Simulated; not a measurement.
# MoS2 sheet: optical absorption, part 2 of 2

A sheet has no bulk dielectric constant, so the results for MoS2 are given per area.

DFT, PBE, plane-wave PAW, default files, scalar-relativistic, independent-particle optical response without local fields.

So far. Step 3 (Ground state and bands): There is a gap, 1.66 eV on the path, so no carriers' term is needed.

### Step 4. Spectrum

The spectrum is a sum over vertical transitions between filled and empty bands at the fixed density, so many empty bands are needed.

This step: DFT, PBE, plane-wave PAW, default files, scalar-relativistic, independent-particle optical response without local fields.

input.yaml

```yaml
crystal:
  lattice:
    - [3.1846837875, 0.0, 0.0]
    - [-1.5923418937, 2.758017063, 0.0]
    - [0.0, 0.0, 18.13]
  atoms:
    - { symbol: Mo, position: [0.0, 0.0, 0.5] }
    - { symbol: S, position: [0.6666666667, 0.3333333333, 0.4138053081] }
    - { symbol: S, position: [0.6666666667, 0.3333333333, 0.5861946919] }
kpoints:
  mp_grid: { grid: [8, 8, 1] }
scf:
  occupations: { method: fixed }
hamiltonian:
  xc: pbe
  pseudopotentials: { kind: paw }
output:
  optics:
    e_range: [0, 15]
    de: 0.05
    sigma: 0.2
    nscf_kmesh: { grid: [21, 21, 1] }
    bands: { spectra_wanted_up_to: 15 }
```

Run with:

```bash
> dft run input.yaml --threads 4 --pin off --max-ram 8192MiB --backend cpu --events-out ev --progress --plain --runs-dir out
```

Numbers of over 12 decimals in the logs are rounded to 6 here.

The log of the run:

```text
[...]
Crystal: 3 atoms, lattice volume = 159.243 Å³
Basis set: ecut = 420 eV, 3121 PW (Γ)
Bands: 17, of which v1, the nominal top of the filled ones, is band 13 counted from 1 (12 counted from 0)
Symmetry: 12 space group operations
[...]
k-points: 10 of 64 (time reversal used)
[...]
SCF iter   1: F=—  HF=-6762.808039 eV  |F-HF|=—  |Δ(HF+E_count)|=         —  Δρ=3.15e-3  dr2=4.88e-3  ethr=1.77e-3  ⟨swp⟩=6.1  Hψ=906  notcnv=0  defer=15
[...]
SCF iter   9: F=-6762.815968 eV  HF=-6762.815968 eV  |F-HF|=9.09e-12  |Δ(HF+E_count)|=   2.09e-9  Δρ=7.59e-8  dr2=5.49e-12  ethr=1.00e-12  ⟨swp⟩=5.5  Hψ=979  notcnv=0
SCF 1 converged in 9 iterations: F = -6762.815968 eV  dr2 = 5.49e-12
[...]
output.optics: what the bands over the 49 summed would add to eps1, eps2 and the energy-loss function is held between a lower and an upper bound (8 Lanczos steps). eps1, eps2 and their loss function (loss_summed_bands) are given on every row as the summed bands alone make them. Along an axis, on a row where the two bounds hold the loss function to about 1 % of the greater of itself and 0.5 % of |1/eps|, its cell (loss_completed) is given, with the completed eps1 and eps2 that it is formed of (a cell that is left empty reads nan in the table and null in the record). The two bounds hold it so along every axis on all 301 rows up to 15.000 eV. [rest of the remark cut]
SCF converged after 9 iterations
Free energy (F): -6762.815968 eV
[...]
Internal energy: -6762.815968 eV  (E = F + TS)
E sigma→0 (E₀):  -6762.815968 eV
Fermi energy:    -0.497237 eV
[...]
--- Band table (eV; the first three rows and the last of 10) ---
  k-point 0: bands = [... 9 lower, -2.2624, -2.0016, -2.0016, -0.4972, 2.2565, 2.2565, 2.5042, 2.5042]
  k-point 1: bands = [... 9 lower, -2.8707, -2.3395, -1.5669, -0.6354, 1.9944, 2.0538, 2.2646, 2.6256]
  k-point 2: bands = [... 9 lower, -2.9761, -2.2842, -1.8136, -1.2126, 1.6723, 1.8534, 2.3939, 3.2694]
  k-point 9: bands = [... 9 lower, -3.7092, -3.4745, -2.5122, -0.6452, 1.3377, 2.6605, 2.8580, 4.2156]
```

It took 9.4 s on 4 threads of AMD EPYC 9R45, shared host; peak memory 0.92 GiB; 35 s of CPU time.

Numbers from this step:

```
static polarisability along x                         : 7.346 Å
onset (0.5 % absorbance, or the direct gap if higher) : 1.675 eV
strongest absorbance peak                             : 2.831 eV
peak absorbance                                       : 25.59 %
least direct gap on the mesh                          : 1.675 eV
bands summed                                          : 49
spectra valid up to                                   : 20.20 eV
program's estimate of the k-sum error in Im epsilon   : 0.62 %
electrons in the f-sum                                : 19.78
```

The absorbance of the free sheet, E ∥ x or y has structure finer than the step of the table below, so its rows give means over 1 eV, whole bins alone (the curve runs from 0 to 15 eV). Peaks (eV: height): 2.9: 25.5, 4.3: 17.6, 10.8: 17.6.

Absorbance of the free sheet, E ∥ x or y against photon energy; means over each step:

```
photon energy (eV)  absorbance of the free sheet, E ∥ x or y (%)
                 1                                        0.0331
                 2                                          4.68
                 3                                          18.3
                 4                                          15.9
                 5                                          14.7
                 6                                          13.9
                 7                                          9.03
                 8                                          5.75
                 9                                          7.54
                10                                          12.4
                11                                          15.7
                12                                          12.2
                13                                          10.2
                14                                          8.87
```

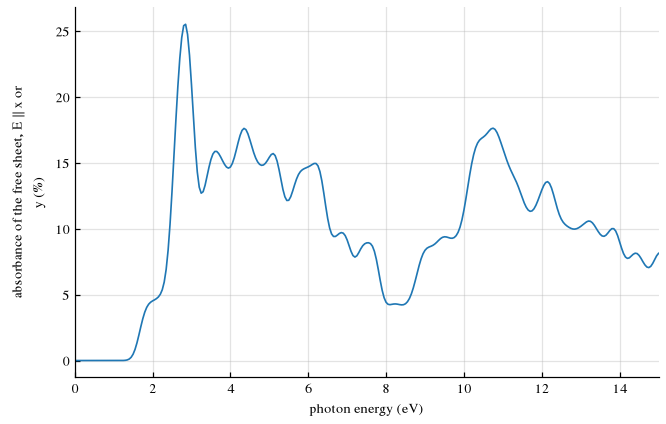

Absorbance of the free sheet, E ∥ x or y, plotted against photon energy.

The Im polarisability per area, E ∥ x or y has structure finer than the step of the table below, so its rows give means over 1 eV, whole bins alone (the curve runs from 0 to 15 eV). Peaks (eV: height): 2.8: 19.8.

Im polarisability per area, E ∥ x or y against photon energy; means over each step:

```
photon energy (eV)  Im polarisability per area, E ∥ x or y (Å)
                 1                                      0.0362
                 2                                        3.73
                 3                                        12.5
                 4                                        7.52
                 5                                        5.53
                 6                                        4.26
                 7                                        2.25
                 8                                        1.22
                 9                                        1.42
                10                                        2.24
                11                                        2.70
                12                                        1.84
                13                                        1.39
                14                                        1.10
```

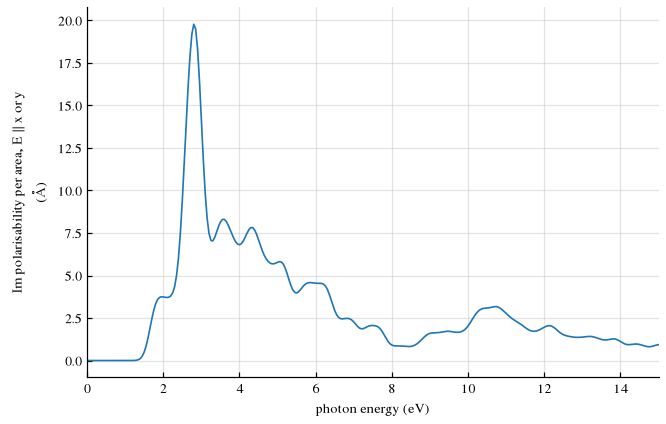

Im polarisability per area, E ∥ x or y, plotted against photon energy.

The Re polarisability per area, E ∥ x or y by photon energy:

```
photon energy (eV)  Re polarisability per area, E ∥ x or y (Å)
                 0                                        7.35
                 1                                        8.26
                 2                                        10.8
                 3                                       -2.51
                 4                                       0.731
                 5                                       -1.09
                 6                                       -1.51
                 7                                       -1.96
                 8                                       -1.32
                 9                                       0.183
                10                                       0.740
                11                                       -1.27
                12                                       -1.02
                13                                       -1.19
                14                                       -1.43
                15                                       -1.14
```

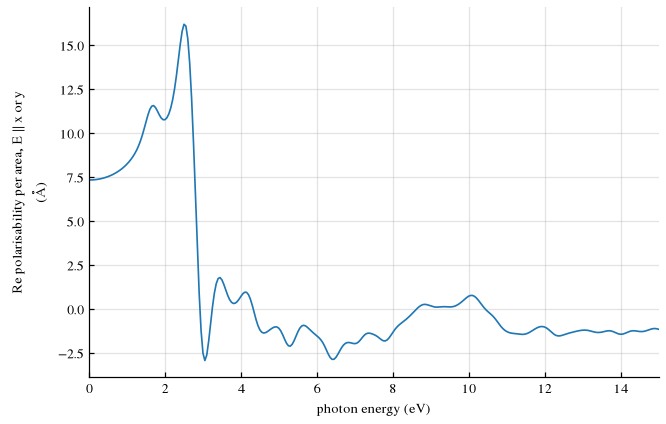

Re polarisability per area, E ∥ x or y, plotted against photon energy.

### Step 5. Static response with local fields

Perturbation theory gives the static response with local fields and the functional's kernel, and it needs no empty bands.

This step: DFT, PBE, plane-wave PAW, default files, scalar-relativistic, static field response by perturbation theory with local fields.

input.yaml, the sections that differ from step 4:

```yaml
crystal:
  lattice:
    - [3.1846837875, 0.0, 0.0]
    - [-1.5923418937, 2.758017063, 0.0]
    - [0.0, 0.0, 18.13]
  atoms:
    - { symbol: Mo, position: [0.0, 0.0, 0.5] }
    - { symbol: S, position: [0.6666666667, 0.3333333333, 0.4138053081] }
    - { symbol: S, position: [0.6666666667, 0.3333333333, 0.5861946919] }
  periodic: [true, true, false]
dielectric: {}
# kpoints, scf, hamiltonian: as in step 4
# output: removed
```

The log of the run:

```text
[...]
Warning: crystal.symmetry: narrowed to the stabiliser of the run's FFT grids — unitary ops 12 → 6. A dielectric: run reduces its k-points by its symmetry operations and, unless it solves one direction alone, fills in the field directions that it does not solve by them, which is exact only for operations that map its FFT grids onto themselves: under any other, a row that it fills in would bear another direction's share of the grids' error, or an atom's Born charges a like atom's. Excluded: 6 operations. The run can therefore solve more perturbations, solve them on more k-points, or both, and cost more. [rest of the remark cut]
[...]
Crystal: 3 atoms, lattice volume = 263.949 Å³
Basis set: ecut = 420 eV, 5237 PW (Γ), exchange–correlation on 48×48×432 points (8 copies of the dense FFT grid, shifted against one another)
Bands: 17, of which v1, the nominal top of the filled ones, is band 13 counted from 1 (12 counted from 0)
Symmetry: 12 space group operations
k-points: 21 of 64 (irreducible under 2 space group operations, time reversal used)
[...]
SCF iter   1: F=—  HF=-6762.805877 eV  |F-HF|=—  |Δ(HF+E_count)|=         —  Δρ=2.42e-3  dr2=4.72e-3  ethr=1.77e-3  ⟨swp⟩=7.7  Hψ=2431  notcnv=0  defer=38
[...]
SCF iter  10: F=-6762.815802 eV  HF=-6762.815802 eV  |F-HF|=2.69e-10  |Δ(HF+E_count)|=  7.39e-10  Δρ=3.79e-8  dr2=2.57e-12  ethr=1.00e-12  ⟨swp⟩=10.3  Hψ=2002  notcnv=0
SCF 1 converged in 10 iterations: F = -6762.815802 eV  dr2 = 2.57e-12
[...]
DFPT response loops at Γ: preconditioner auto → none (the input reference at scf.mixing.eps_inf says where Resta's filter doesn't serve); β = 0.50; Broyden in place of MSR1
── the response to a field inside a basis, on 10×10×1 k-points: an SCF that follows is theirs, and a resumed run solves both again ──
Bands: 14, of which v1, the nominal top of the filled ones, is band 13 counted from 1 (12 counted from 0)
k-points: 30
[...]
Eigensolver: Dense (30 Hₖ)
SCF iter   1: F=—  HF=-6762.809883 eV  |F-HF|=—  |Δ(HF+E_count)|=         —  Δρ=9.27e-5  dr2=4.07e-6  ethr=1.00e-1
[...]
SCF iter   4: F=-6762.809886 eV  HF=-6762.809886 eV  |F-HF|=4.23e-9  |Δ(HF+E_count)|=   3.30e-7  Δρ=3.08e-6  dr2=1.68e-8  ethr=3.78e-9
SCF 1 converged in 4 iterations: F = -6762.809886 eV  dr2 = 1.68e-8
[...]
SCF converged after 10 iterations
Free energy (F): -6762.815802 eV
[...]
Internal energy: -6762.815802 eV  (E = F + TS)
E sigma→0 (E₀):  -6762.815802 eV
Fermi energy:    -5.940911 eV
[...]
--- Band table (eV; the first three rows and the last of 21) ---
  k-point 0: bands = [... 9 lower, -7.7061, -7.4453, -7.4453, -5.9409, -3.1872, -3.1872, -2.9395, -2.9395]
  k-point 1: bands = [... 9 lower, -8.3144, -7.7831, -7.0106, -6.0790, -3.4492, -3.3899, -3.1791, -2.8181]
  k-point 2: bands = [... 9 lower, -8.4197, -7.7279, -7.2573, -6.6563, -3.7714, -3.5903, -3.0498, -2.1743]
  k-point 20: bands = [... 9 lower, -9.1567, -8.8397, -7.5654, -6.4619, -3.7760, -3.1354, -2.8459, -1.3667]
--- Dielectric response (ions clamped): 3 representative field directions + reference, inside a basis on a mesh of 100 k-points (Σ response iterations 15) ---
  ε∞ (high-frequency dielectric tensor):
        3.899283    -0.000000     0.000000
       -0.000000     3.899283     0.000000
        0.000000     0.000000     1.169409
  α∞ (the layer's polarisability for a field applied outside it; Å, Gaussian; ε∞ is over the cell's 30.051 Å):
        6.933257    -0.000000     0.000000
       -0.000000     6.933257     0.000000
        0.000000     0.000000     0.405120
  Born effective charges Z* (e; rows j = field, columns β = displacement):
    site 0:
        -0.99729    0.00000    0.00000
        -0.00000   -0.99729    0.00000
        -0.00000    0.00000   -0.07013
    site 1:
         0.49864   -0.00000   -0.00000
         0.00000    0.49864   -0.00000
        -0.00000   -0.00000    0.03506
    site 2:
         0.49864   -0.00000    0.00000
         0.00000    0.49864    0.00000
         0.00000    0.00000    0.03506
  Z* charge neutrality: 7.104e-4 e pre-enforcement
  solved inside a basis spanned on kpoints, on 10×10×1 k-points transformed towards the longest dipole: ε∞ is read to err by 1.3e-2, Z* by 1.5e-2 e (field_mesh: kpoints solves on kpoints); Z* is corrected for what the basis lacks
```

Elapsed: 12 s, on 4 threads; peak memory 0.96 GiB; 43 s of CPU time.

Read-outs, printed or worked out from the files:

```
static polarisability along x : 6.933 Å
```

Polarisability per area with local fields (Å):

```
6.93 0.00 0.00
0.00 6.93 0.00
0.00 0.00 0.41
```

Diagonal elements. Born, by row:

```
atom  Z*xx (e)  Z*yy (e)  Z*zz (e)
 Mo1    -0.997    -0.997     -0.07
  S2     0.499     0.499     0.035
  S3     0.499     0.499     0.035
```

The principal values of the polarisability per area with local fields are 0.41, 6.93 and 6.93 Å.

### Step 6. Results

```json
{"gap on the path": "1.66 eV", "least direct gap on the path": "1.68 eV", "static polarisability along x": "7.35 Å", "onset (0.5 % absorbance, or the direct gap if higher)": "1.68 eV", "strongest absorbance peak": "2.83 eV", "peak absorbance": "25.6 %", "static polarisability along x (static response with local fields)": "6.93 Å"}
```

At this level (PBE, independent particles) the MoS2 sheet has a static in-plane polarisability of 7.35 Å (6.93 Å with local fields) and absorbs 5.4 % of green light at normal incidence. The gap on the path, 1.66 eV, is indirect by a hair: the least direct gap lies 19 meV higher. Lines 0.2 eV wide carry a tail of absorption under the direct gap, past the threshold already at 1.50 eV. In the base run the highest peak of the absorbance is 25.6 % of normally incident light, at 2.83 eV (E ∥ x, up to 15 eV). With local fields and the functional's kernel the static response is 6.93 against 7.35 for independent particles (-6 %). In the base spectrum excitons and phonon-assisted transitions are missing, and so are local fields; PBE gaps are as a rule too small, which pulls the onset down and the polarisability up. In the base run ε includes the program's bounded estimate of what the bands above those summed add. In the base run the cell is 18.1 Å high, and the in-plane polarisability is (ε − 1) times that height over 4π; a run in another cell uses its own height.

[Logs are printed without paths, hosts, clocks, repeated set-up lines and the standing remarks that a program may print on its own settings, such as how far it seeks lower states.]

[Hosts, paths, dates, database ids (printed as entryN), source tags and the programs' standing remarks are cut or masked in the printed files.]
